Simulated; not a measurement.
## The substitutional impurity P_F in MgF2 (P4_2/mnm) at charge 0

Aim: the structure, spin and electronic states of P_F in MgF2 (P4_2/mnm) with charge 0. The model is a cell of 72 host atoms with 1 F taken out and 1 P put in.

Calculated with an electronic-structure code; plane-wave PAW DFT, PBEsol; relaxation and single points of a defect supercell.

### 1. Set-up

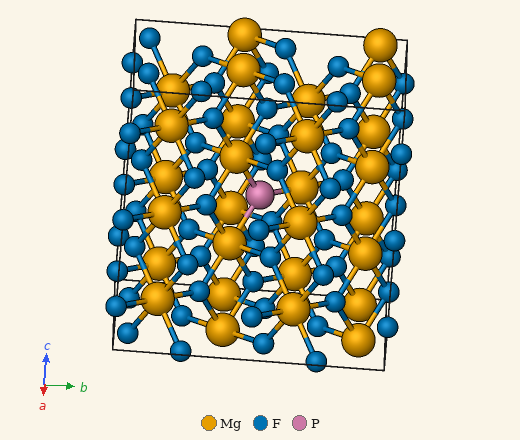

The cell as given, slightly off an axis (magnesium orange, fluorine blue, phosphorus pink). Bonds to atoms that aren't drawn are left out. Some periodic images of atoms are drawn too.

The cell holds 72 atoms: 24 Mg, 47 F and 1 P. Its edges and angles: a = 9.279 Å, b = 9.279 Å, c = 9.191 Å, α = 90.0°, β = 90.0°, γ = 90.0°. It derives from MgF2 (space group P4_2/mnm). Nearest the centre at fractional (0.402, 0.598, 0.500): P28 at 0.00 Å, Mg25 at 1.99 Å, Mg62 at 2.00 Å, Mg68 at 2.00 Å, F48 at 2.58 Å, F29 at 2.82 Å, F15 at 2.82 Å, F35 at 2.82 Å.

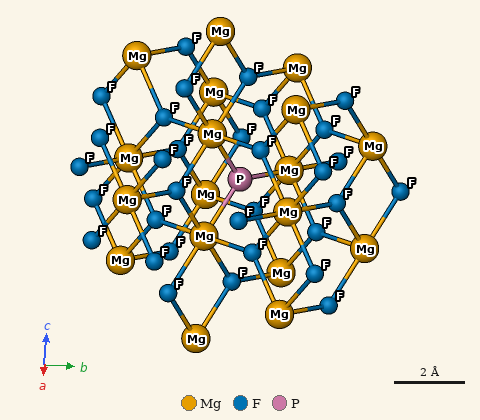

The atoms within 5 Å of the centre.

As a file:

```xyz
72
Lattice="9.2787 0.0000 0.0000 0.0000 9.2787 0.0000 0.0000 0.0000 9.1909" Properties=species:S:1:pos:R:3 pbc="T T T"
Mg    2.3197    2.3197    1.5318
Mg    0.0000    0.0000    0.0000
F     3.2315    3.2315    0.0000
F     3.7276    0.9118    1.5318
F     1.4079    1.4079    0.0000
F     0.9118    3.7276    1.5318
Mg    2.3197    2.3197    4.5955
Mg    0.0000    0.0000    3.0636
F     3.2315    3.2315    3.0636
F     3.7276    0.9118    4.5955
F     1.4079    1.4079    3.0636
F     0.9118    3.7276    4.5955
Mg    2.3197    2.3197    7.6591
Mg    0.0000    0.0000    6.1273
F     3.2315    3.2315    6.1273
F     3.7276    0.9118    7.6591
F     1.4079    1.4079    6.1273
F     0.9118    3.7276    7.6591
Mg    2.3197    6.9591    1.5318
Mg    0.0000    4.6394    0.0000
F     3.2315    7.8709    0.0000
F     3.7276    5.5512    1.5318
F     1.4079    6.0472    0.0000
F     0.9118    8.3669    1.5318
Mg    2.3197    6.9591    4.5955
Mg    0.0000    4.6394    3.0636
F     3.2315    7.8709    3.0636
P     3.7276    5.5512    4.5955
F     1.4079    6.0472    3.0636
F     0.9118    8.3669    4.5955
Mg    2.3197    6.9591    7.6591
Mg    0.0000    4.6394    6.1273
F     3.2315    7.8709    6.1273
F     3.7276    5.5512    7.6591
F     1.4079    6.0472    6.1273
F     0.9118    8.3669    7.6591
Mg    6.9591    2.3197    1.5318
Mg    4.6394    0.0000    0.0000
F     7.8709    3.2315    0.0000
F     8.3669    0.9118    1.5318
F     6.0472    1.4079    0.0000
F     5.5512    3.7276    1.5318
Mg    6.9591    2.3197    4.5955
Mg    4.6394    0.0000    3.0636
F     7.8709    3.2315    3.0636
F     8.3669    0.9118    4.5955
F     6.0472    1.4079    3.0636
F     5.5512    3.7276    4.5955
Mg    6.9591    2.3197    7.6591
Mg    4.6394    0.0000    6.1273
F     7.8709    3.2315    6.1273
F     8.3669    0.9118    7.6591
F     6.0472    1.4079    6.1273
F     5.5512    3.7276    7.6591
Mg    6.9591    6.9591    1.5318
Mg    4.6394    4.6394    0.0000
F     7.8709    7.8709    0.0000
F     8.3669    5.5512    1.5318
F     6.0472    6.0472    0.0000
F     5.5512    8.3669    1.5318
Mg    6.9591    6.9591    4.5955
Mg    4.6394    4.6394    3.0636
F     7.8709    7.8709    3.0636
F     8.3669    5.5512    4.5955
F     6.0472    6.0472    3.0636
F     5.5512    8.3669    4.5955
Mg    6.9591    6.9591    7.6591
Mg    4.6394    4.6394    6.1273
F     7.8709    7.8709    6.1273
F     8.3669    5.5512    7.6591
F     6.0472    6.0472    6.1273
F     5.5512    8.3669    7.6591
```

Screening for the image-charge correction: ε∞ = (2.03, 2.03, 2.06), ε0 = (5.73, 5.73, 4.84), from a response run on this crystal (DFPT, PBEsol) at that run's own cell.

The cell's shortest repeat is 9.2 Å.

### 2. Relaxation, PBEsol

Each atom starts 0.05 Å or so off its site in a random direction: a symmetric start keeps its symmetry, and would miss off-centre moves and Jahn–Teller distortions. Forces are taken at one point at (¼, ¼, ¼).

q0.relax/input.yaml

```yaml
crystal:
  lattice:
    - [4.63936861, 0.0, 0.0]
    - [0.0, 4.63936861, 0.0]
    - [0.0, 0.0, 3.06364118]
  atoms:
    - { symbol: Mg, position: [0.5, 0.5, 0.5] }
    - { symbol: Mg, position: [0.0, 0.0, 0.0] }
    - { symbol: F, position: [0.69653738, 0.69653738, 0.0] }
    - { symbol: F, position: [0.80346262, 0.19653738, 0.5] }
    - { symbol: F, position: [0.30346262, 0.30346262, 0.0] }
    - { symbol: F, position: [0.19653738, 0.80346262, 0.5] }
  supercell: [2, 2, 3]
  defects: [{ substitution: { at: 27, symbol: P } }]
basis:
  ecutwfc: 420
  xc_grid: 2
hamiltonian:
  xc: pbesol
  pseudopotentials: { kind: paw, paw: { folder: soft_1 }, xc_functional: pbe }
kpoints:
  mp_grid: { grid: [1, 1, 1], shift: [0.25, 0.25, 0.25] }
scf:
  occupations: { method: fixed }
  max_iter: 60
output:
  forces: true
  charged_corrections: { epsilon: [2.03, 2.03, 2.06], static_epsilon: [5.73, 5.73, 4.84] }
relax:
  f_tol: 0.02
  max_steps: 80
  random_displacement: { amplitude: 0.05, seed: 605 }
checkpoint:
  write: "../q0.relax.run"
  compress: false
  write_wavefunctions: true
  write_every: 100000
```

Started as:

```bash
$ dft run input.yaml --threads 4 --pin off --max-ram 15073MiB --backend cpu --events-out ev --progress --plain --runs-dir out
```

Numbers of over 12 decimals in the logs are rounded to 6 here.

The program printed:

```text
[... repeated set-up lines and file paths are left out, and long positions are rounded to six places ...]
Engine: dft, aarch64-unknown-linux-gnu
Pseudopotentials: kind: paw
Pseudopotential: Mg, paw, valence charge 10, recommended cutoff 420 eV (normal), soft_1/Mg.paw
Pseudopotential: F, paw, valence charge 7, recommended cutoff 420 eV (normal), soft_1/F.paw
Pseudopotential: P, paw, valence charge 5, recommended cutoff 420 eV (normal), soft_1/P.paw
Functional definition: PBEsol
  exchange = pbesol_x
  correlation = pbesol_c
Crystal: 72 atoms, lattice volume = 791.292 Å³
Basis set: ecut = 420 eV, 15483 PW (Γ), exchange–correlation on 128×128×128 points (8 copies of the dense FFT grid, shifted against one another)
Bands: 359, of which v1, the nominal top of the filled ones, is band 287 counted from 1 (286 counted from 0)
Symmetry: 1 space group operations
k-points: 1
Non-local potential: Mg, projectors of the file, l = 0: 3, l = 1: 2, l = 2: 1
Non-local potential: F, projectors of the file, l = 0: 2, l = 1: 2, l = 2: 1
Non-local potential: P, projectors of the file, l = 0: 2, l = 1: 2, l = 2: 1
PAW form: soft (Blöchl's): semilocal exchange-correlation on the pseudo side does not see the compensation charge
PAW frozen core: Mg, regenerated for the run's functional, and the local potential with it (the file was generated under x = pbe(κ = 0.804, μ = 0.219515), c = pbe(β = 0.066725))
PAW frozen core: F, regenerated for the run's functional, and the local potential with it (the file was generated under x = pbe(κ = 0.804, μ = 0.219515), c = pbe(β = 0.066725))
PAW frozen core: P, regenerated for the run's functional, and the local potential with it (the file was generated under x = pbe(κ = 0.804, μ = 0.219515), c = pbe(β = 0.066725))
PAW one-centre angular grid: Mg, 110 points (default); XC on 64 Gauss nodes
PAW one-centre angular grid: F, 110 points (default); XC on 64 Gauss nodes
PAW one-centre angular grid: P, 110 points (default); XC on 64 Gauss nodes
Initial density: superposition of atomic densities (chi_scale 0.1, normalization cell, long waves kept (reshape's long-wave potential 0.67 eV rms))
Initial wavefunctions: pseudopotential atomic-orbital guess
Functional: x = pbesol(κ = 0.804, μ = 0.123457), c = pbesol(β = 0.046)
SCF iter   1: F=—  HF=-84397.048128 eV  |F-HF|=—  |Δ(HF+E_count)|=         —  Δρ=1.30e-1  dr2=1.42e2  ethr=3.10e-3  ⟨swp⟩=7.0  Hψ=1076  notcnv=0  defer=68
preconditioner: auto → Resta (q_TF=auto, 2.586 Å⁻¹)  ε∞=3.1  [insulator: Δε(μ)=0.172 eV  Ē_g=17.819 eV  n_scr=250 (ndim 8)  ℏωp=25.8 eV  f_vac=0.002  ε∞_Penn≈3.1]
SCF iter   2: F=—  HF=-84364.034644 eV  |F-HF|=—  |Δ(HF+E_count)|=    3.30e1  Δρ=5.80e-2  dr2=2.17e1  ethr=3.10e-3  ⟨swp⟩=3.0  Hψ=675  notcnv=0  defer=70
SCF iter   3: F=—  HF=-84359.598168 eV  |F-HF|=—  |Δ(HF+E_count)|=    4.44e0  Δρ=2.57e-2  dr2=5.68e0  ethr=3.10e-3  ⟨swp⟩=2.0  Hψ=549  notcnv=0  defer=67
SCF iter   4: F=—  HF=-84358.233323 eV  |F-HF|=—  |Δ(HF+E_count)|=    1.36e0  Δρ=8.31e-3  dr2=5.26e-1  ethr=9.89e-4  ⟨swp⟩=3.0  Hψ=533  notcnv=0  defer=68
SCF iter   5: F=—  HF=-84358.260543 eV  |F-HF|=—  |Δ(HF+E_count)|=   2.72e-2  Δρ=2.07e-2  dr2=3.19e0  ethr=9.17e-5  ⟨swp⟩=3.0  Hψ=457  notcnv=0  defer=70
SCF iter   6: F=—  HF=-84358.156197 eV  |F-HF|=—  |Δ(HF+E_count)|=   1.04e-1  Δρ=3.96e-3  dr2=1.22e-1  ethr=9.17e-5  ⟨swp⟩=2.0  Hψ=386  notcnv=0  defer=70
SCF iter   7: F=—  HF=-84358.172392 eV  |F-HF|=—  |Δ(HF+E_count)|=   1.62e-2  Δρ=4.77e-3  dr2=1.69e-1  ethr=2.12e-5  ⟨swp⟩=3.0  Hψ=449  notcnv=0  defer=70
SCF iter   8: F=—  HF=-84358.159348 eV  |F-HF|=—  |Δ(HF+E_count)|=   1.30e-2  Δρ=1.83e-3  dr2=2.44e-2  ethr=2.12e-5  ⟨swp⟩=2.0  Hψ=437  notcnv=0  defer=70
SCF iter   9: F=—  HF=-84358.160645 eV  |F-HF|=—  |Δ(HF+E_count)|=   1.30e-3  Δρ=1.94e-3  dr2=2.90e-2  ethr=4.25e-6  ⟨swp⟩=2.0  Hψ=441  notcnv=0  defer=70
SCF iter  10: F=—  HF=-84358.159930 eV  |F-HF|=—  |Δ(HF+E_count)|=   7.14e-4  Δρ=1.44e-3  dr2=1.59e-2  ethr=4.25e-6  ⟨swp⟩=2.0  Hψ=293  notcnv=0  defer=70
SCF iter  11: F=—  HF=-84358.158423 eV  |F-HF|=—  |Δ(HF+E_count)|=   1.51e-3  Δρ=1.23e-3  dr2=1.16e-2  ethr=2.77e-6  ⟨swp⟩=2.0  Hψ=436  notcnv=0  defer=70
SCF iter  12: F=—  HF=-84358.156919 eV  |F-HF|=—  |Δ(HF+E_count)|=   1.50e-3  Δρ=8.91e-4  dr2=6.20e-3  ethr=2.03e-6  ⟨swp⟩=2.0  Hψ=437  notcnv=0  defer=70
SCF iter  13: F=—  HF=-84358.157539 eV  |F-HF|=—  |Δ(HF+E_count)|=   6.20e-4  Δρ=2.54e-3  dr2=5.07e-2  ethr=1.08e-6  ⟨swp⟩=2.0  Hψ=528  notcnv=0  defer=70
SCF iter  14: F=—  HF=-84358.162520 eV  |F-HF|=—  |Δ(HF+E_count)|=   4.98e-3  Δρ=1.28e-2  dr2=1.28e0  ethr=1.08e-6  ⟨swp⟩=2.0  Hψ=437  notcnv=0  defer=70  recentre
SCF iter  15: F=—  HF=-84358.157963 eV  |F-HF|=—  |Δ(HF+E_count)|=   4.56e-3  Δρ=7.08e-4  dr2=3.92e-3  ethr=1.08e-6  ⟨swp⟩=2.0  Hψ=437  notcnv=0  defer=70
SCF iter  16: F=—  HF=-84358.157313 eV  |F-HF|=—  |Δ(HF+E_count)|=   6.49e-4  Δρ=5.10e-4  dr2=2.04e-3  ethr=6.83e-7  ⟨swp⟩=2.0  Hψ=436  notcnv=0  defer=70
SCF iter  17: F=—  HF=-84358.157120 eV  |F-HF|=—  |Δ(HF+E_count)|=   1.93e-4  Δρ=5.55e-4  dr2=2.44e-3  ethr=3.55e-7  ⟨swp⟩=2.0  Hψ=436  notcnv=0  defer=70
SCF iter  18: F=—  HF=-84358.157133 eV  |F-HF|=—  |Δ(HF+E_count)|=   1.34e-5  Δρ=4.12e-4  dr2=1.33e-3  ethr=3.55e-7  ⟨swp⟩=1.0  Hψ=292  notcnv=0  defer=70
SCF iter  19: F=—  HF=-84358.157008 eV  |F-HF|=—  |Δ(HF+E_count)|=   1.25e-4  Δρ=2.10e-4  dr2=3.50e-4  ethr=2.32e-7  ⟨swp⟩=2.0  Hψ=436  notcnv=0  defer=70
SCF iter  20: F=—  HF=-84358.156993 eV  |F-HF|=—  |Δ(HF+E_count)|=   1.52e-5  Δρ=6.05e-5  dr2=3.05e-5  ethr=6.10e-8  ⟨swp⟩=1.0  Hψ=292  notcnv=0  defer=70
SCF iter  21: F=—  HF=-84358.156992 eV  |F-HF|=—  |Δ(HF+E_count)|=   9.91e-7  Δρ=1.04e-4  dr2=8.35e-5  ethr=5.31e-9  ⟨swp⟩=2.0  Hψ=436  notcnv=0  defer=70
SCF iter  22: F=—  HF=-84358.157005 eV  |F-HF|=—  |Δ(HF+E_count)|=   1.31e-5  Δρ=1.88e-4  dr2=2.76e-4  ethr=5.31e-9  ⟨swp⟩=2.0  Hψ=436  notcnv=0  defer=70  recentre
SCF iter  23: F=—  HF=-84358.156992 eV  |F-HF|=—  |Δ(HF+E_count)|=   1.27e-5  Δρ=5.32e-5  dr2=2.00e-5  ethr=5.31e-9  ⟨swp⟩=2.0  Hψ=436  notcnv=0  defer=70
SCF iter  24: F=—  HF=-84358.156992 eV  |F-HF|=—  |Δ(HF+E_count)|=   2.56e-8  Δρ=5.54e-5  dr2=2.47e-5  ethr=1.74e-9  ⟨swp⟩=4.0  Hψ=994  notcnv=0
SCF iter  25: F=-84358.156989 eV  HF=-84358.156992 eV  |F-HF|=2.98e-6  |Δ(HF+E_count)|=   5.34e-7  Δρ=2.64e-5  dr2=5.34e-6  ethr=1.74e-9  ⟨swp⟩=3.0  Hψ=999  notcnv=0
SCF 1 converged in 25 iterations: F = -84358.156989 eV  dr2 = 5.34e-6
  greatest PAW one-centre occupation: 1.000 electrons in one spin orbital (limit 2), on the Mg atom at site 61 (counted from 0), in its partial waves of l = 1
relax step   1: F+E_penalty+E_count = -84358.15698896 eV  Δ(F+E_penalty+E_count) = +0.000e0 eV  max|allowed force component| = 5.859e0 eV/Å  Δτ_max = 0.0000 Å  (25 SCF iters, dr2 threshold 1.00e-5 eV, accepted)
[... the SCF cycles and remarks between the steps are left out from here to the last step ...]
relax step   2: F+E_penalty+E_count = -84361.06673291 eV  Δ(F+E_penalty+E_count) = -2.910e0 eV  max|allowed force component| = 2.504e0 eV/Å  Δτ_max = 0.1948 Å  (11 SCF iters, dr2 threshold 1.00e-4 eV, accepted)
relax step   3: F+E_penalty+E_count = -84362.48720344 eV  Δ(F+E_penalty+E_count) = -1.420e0 eV  max|allowed force component| = 6.788e-1 eV/Å  Δτ_max = 0.2000 Å  (20 SCF iters, dr2 threshold 1.00e-4 eV, accepted)
relax step   4: F+E_penalty+E_count = -84362.60916208 eV  Δ(F+E_penalty+E_count) = -1.220e-1 eV  max|allowed force component| = 4.154e-1 eV/Å  Δτ_max = 0.1054 Å  (12 SCF iters, dr2 threshold 3.38e-5 eV, accepted)
relax step   5: F+E_penalty+E_count = -84362.63646415 eV  Δ(F+E_penalty+E_count) = -2.730e-2 eV  max|allowed force component| = 3.483e-2 eV/Å  Δτ_max = 0.0444 Å  (11 SCF iters, dr2 threshold 1.27e-5 eV, accepted)
relax step   6: F+E_penalty+E_count = -84362.63819786 eV  Δ(F+E_penalty+E_count) = -1.734e-3 eV  max|allowed force component| = 3.816e-2 eV/Å  Δτ_max = 0.0144 Å  (10 SCF iters, accepted)
relax step   7: F+E_penalty+E_count = -84362.63838245 eV  Δ(F+E_penalty+E_count) = -1.846e-4 eV  max|allowed force component| = 6.353e-3 eV/Å  Δτ_max = 0.0052 Å  (7 SCF iters, accepted)
SCF iter   1: F=—  HF=-84362.639520 eV  |F-HF|=—  |Δ(HF+E_count)|=         —  Δρ=1.14e-3  dr2=1.13e-2  ethr=7.19e-5  ⟨swp⟩=4.0  Hψ=491  notcnv=0  defer=70
SCF iter   2: F=—  HF=-84362.637076 eV  |F-HF|=—  |Δ(HF+E_count)|=   2.44e-3  Δρ=4.16e-4  dr2=8.36e-4  ethr=1.97e-6  ⟨swp⟩=3.0  Hψ=529  notcnv=0  defer=70
SCF iter   3: F=—  HF=-84362.637043 eV  |F-HF|=—  |Δ(HF+E_count)|=   3.24e-5  Δρ=4.95e-4  dr2=1.92e-3  ethr=1.46e-7  ⟨swp⟩=2.0  Hψ=487  notcnv=0  defer=70
SCF iter   4: F=—  HF=-84362.637272 eV  |F-HF|=—  |Δ(HF+E_count)|=   2.29e-4  Δρ=1.17e-3  dr2=1.12e-2  ethr=1.46e-7  ⟨swp⟩=2.0  Hψ=436  notcnv=0  defer=70  recentre
SCF iter   5: F=—  HF=-84362.637005 eV  |F-HF|=—  |Δ(HF+E_count)|=   2.67e-4  Δρ=7.85e-5  dr2=4.06e-5  ethr=1.46e-7  ⟨swp⟩=2.0  Hψ=436  notcnv=0  defer=70
SCF iter   6: F=—  HF=-84362.638442 eV  |F-HF|=—  |Δ(HF+E_count)|=   1.44e-3  Δρ=1.68e-5  dr2=2.05e-6  ethr=7.08e-9  ⟨swp⟩=3.0  Hψ=488  notcnv=0  defer=70
SCF iter   7: F=—  HF=-84362.638443 eV  |F-HF|=—  |Δ(HF+E_count)|=   3.03e-7  Δρ=7.49e-6  dr2=2.68e-7  ethr=3.57e-10  ⟨swp⟩=2.0  Hψ=486  notcnv=0  defer=70
SCF iter   8: F=-84362.638443 eV  HF=-84362.638443 eV  |F-HF|=1.62e-8  |Δ(HF+E_count)|=   1.47e-7  Δρ=3.38e-6  dr2=5.86e-8  ethr=1.74e-11  ⟨swp⟩=4.0  Hψ=1133  notcnv=0
SCF 8 converged in 8 iterations: F = -84362.638443 eV  dr2 = 5.86e-8
relax step   8: F+E_penalty+E_count = -84362.63844269 eV  Δ(F+E_penalty+E_count) = -6.024e-5 eV  max|allowed force component| = 6.844e-3 eV/Å  Δτ_max = 0.0193 Å  (8 SCF iters, accepted)
NSCF: frozen V_eff on 1 k-points
the band table was solved once a step of the walk had ended and its energy, with any forces and stress, was formed, with the checks that follow a solve (1518 applications of the Hamiltonian). They found nothing against the state; [...]
SCF converged after 8 iterations
Free energy (F): -84362.638443 eV
Harris-Foulkes:  -84362.638443 eV  (|F-HF|=1.62e-8)
Internal energy: -84362.638443 eV  (E = F + TS)
E sigma→0 (E₀):  -84362.638443 eV
Fermi energy:    6.113309 eV
--- Per-component energies (eV) ---
  E_band       = -9753.648796
  E_kinetic    = 11128.820538
  E_local      = -66302.764471  (includes V_loc(G=0)·N_el)
  E_nonlocal   = 8836.155093
  E_hartree    = 23278.305943
  E_xc         = -4306.631415
  E_vxc        = -5530.813439  (∫ρ·V_xc dr)
  E_paw        = -16817.787560  (= ΣΔE_a)
  E_vpaw       = -4441.688932  (= ΣTr[D̂ρ^β])
  E_aug_tail   = 0.029272  (compensation charges beyond the density's cutoff)
  E_ewald      = -40182.219440
  E_core_change = 3.453597  (= ΣΔE_core)
  E_smearing   = -0.000000  (= −TS)
  E_closure    = 0.000000  (closes the sum)
  Σ components = -84362.638443   (vs F -84362.638443, Δ=0.00e0)
--- Forces (eV/Å), atoms counted from 1 ---
  atom   1  Mg    -0.00003416     0.00000832    -0.00075378
  atom   2  Mg    -0.00014946     0.00062329     0.00034491
  [... 12 atoms left out ...]
  atom  15  F      0.00026693    -0.00123290    -0.00098302
  [... 9 atoms left out ...]
  atom  25  Mg    -0.00197863     0.00582937    -0.00159137
  [... 2 atoms left out ...]
  atom  28  P      0.00684425    -0.00436016     0.00324051
  atom  29  F     -0.00087838     0.00048247     0.00171643
  [... 3 atoms left out ...]
  atom  33  F     -0.00153015    -0.00036963    -0.00299371
  [... 1 atom left out ...]
  atom  35  F      0.00134881     0.00028053    -0.00196059
  [... 12 atoms left out ...]
  atom  48  F     -0.00570553     0.00399523    -0.00072093
  [... 13 atoms left out ...]
  atom  62  Mg    -0.00128565    -0.00067931    -0.00675407
  [... 5 atoms left out ...]
  atom  68  Mg    -0.00007933    -0.00014426     0.00245450
  [... 2 atoms left out ...]
  atom  71  F      0.00339314    -0.00109950     0.00069812
  [... 1 atom left out ...]
  max |Σ_I F_I| component: 3.97e-5 eV/Å
--- Band table (eV) ---
  k-point 0: bands = ["-68.2000", "-68.1929", "-68.0971", "-68.0963", [... 351 left out ...] "17.8946", "17.9185", "17.9712", "18.0168"]
--- Relaxed structure (8 steps of the walk, 8 accepted, 0 SCFs on fresh bases) ---
  F+E_penalty+E_count = -84362.63844269 eV   max|allowed force component| = 6.844e-3 eV/Å
  atoms:
    - { symbol: Mg, position: [0.250696, 0.248213, 0.164622] }
    - { symbol: Mg, position: [0.003962, -0.004625, -0.000837] }
    [... 12 atoms left out ...]
    - { symbol: F, position: [0.355168, 0.339569, 0.667199] }
    [... 9 atoms left out ...]
    - { symbol: Mg, position: [0.216855, 0.783251, 0.499239] }
    [... 2 atoms left out ...]
    - { symbol: P, position: [0.393083, 0.610078, 0.499003] }
    - { symbol: F, position: [0.130697, 0.667684, 0.329194] }
    [... 3 atoms left out ...]
    - { symbol: F, position: [0.330176, 0.870580, 0.670055] }
    [... 1 atom left out ...]
    - { symbol: F, position: [0.131207, 0.667253, 0.669010] }
    [... 12 atoms left out ...]
    - { symbol: F, position: [0.610308, 0.387907, 0.499213] }
    [... 13 atoms left out ...]
    - { symbol: Mg, position: [0.519466, 0.479267, 0.319248] }
    [... 5 atoms left out ...]
    - { symbol: Mg, position: [0.519975, 0.480048, 0.679064] }
    [... 2 atoms left out ...]
    - { symbol: F, position: [0.662019, 0.643267, 0.667941] }
    [... 1 atom left out ...]
```

Run time: 2.6 min. Hardware: 4 threads of Arm Neoverse V1, shared host; peak memory 1.8 GiB.

Relaxation path:

| step | energy less that of the first step (eV) | largest force component (eV/Å) |
| --- | --- | --- |
| 1 | 0.0000 | 5.8593 |
| 2 | -2.9097 | 2.5042 |
| 3 | -4.3302 | 0.6788 |
| 4 | -4.4522 | 0.4154 |
| 5 | -4.4795 | 0.0348 |
| 6 | -4.4812 | 0.0382 |
| 7 | -4.4814 | 0.0064 |
| 8 | -4.4815 | 0.0068 |

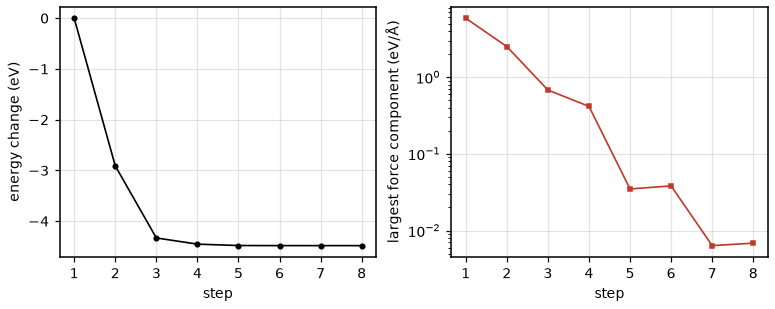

Energy and largest force along the relaxation.

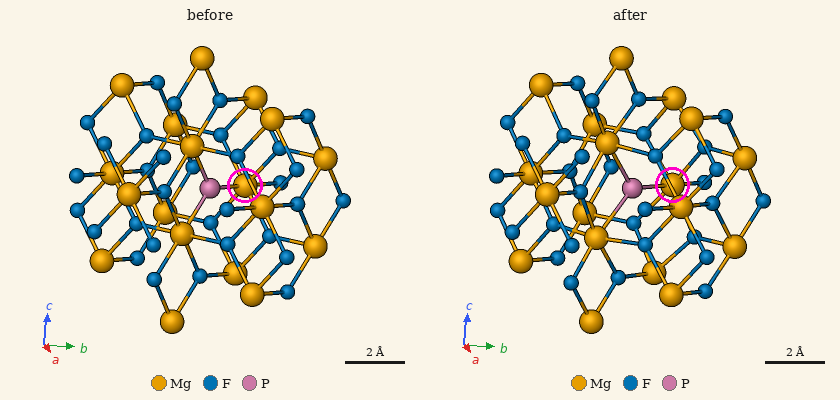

Before and after: the atoms that start within 5 Å of the centre. Mg25, which moves most, is ringed if it is among them.

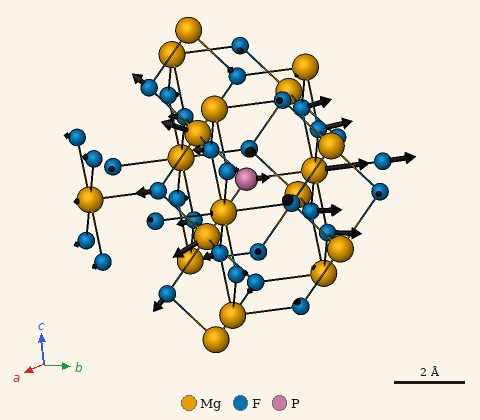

Displacements in the relaxation from the typed sites near the centre, exaggerated, the mean shift taken out; the longest in the cell stands for 0.44 Å.

The atoms that moved most (Å, from the sites as typed, ahead of the random displacement, the mean shift of all atoms taken out):

| atom | dx | dy | dz | length |
| --- | --- | --- | --- | --- |
| Mg25 | -0.309 | 0.316 | 0.001 | 0.442 |
| Mg62 | 0.179 | -0.185 | -0.122 | 0.285 |
| Mg68 | 0.184 | -0.178 | 0.122 | 0.284 |
| F33 | -0.169 | 0.214 | 0.039 | 0.276 |
| F27 | -0.165 | 0.210 | -0.037 | 0.270 |
| F30 | -0.195 | 0.181 | 0.000 | 0.266 |
| F29 | -0.196 | 0.155 | -0.030 | 0.252 |
| F35 | -0.192 | 0.151 | 0.029 | 0.246 |

The largest force component ends at 0.0068 eV/Å, within the tolerance of 0.02 eV/Å. The energy fell by 4.48 eV, counted from the randomly displaced start.

Neighbours of P28 at the end:

| atom | distance (Å) |
| --- | --- |
| Mg25 | 2.293 |
| Mg62 | 2.362 |
| Mg68 | 2.362 |
| F48 | 2.883 |
| F27 | 2.935 |
| F35 | 2.937 |
| F29 | 2.941 |
| F33 | 2.942 |
| F65 | 2.944 |
| F71 | 2.955 |
| F15 | 2.969 |
| F9 | 2.978 |

[end of part 1 of 2]

[Logs are printed without paths, hosts, clocks, repeated set-up lines and the standing remarks that a program may print on its own settings, such as how far it seeks lower states.]

[Hosts, paths, dates, database ids (printed as entryN), source tags and the programs' standing remarks are cut or masked in the printed files.]

[A defect's name tells the site on which it was built; relaxed atoms can leave that site.]

[For some hosts the program warned that the k-mesh of the response run may be too coarse for force constants and the static dielectric constant; such warnings are not shown here.]
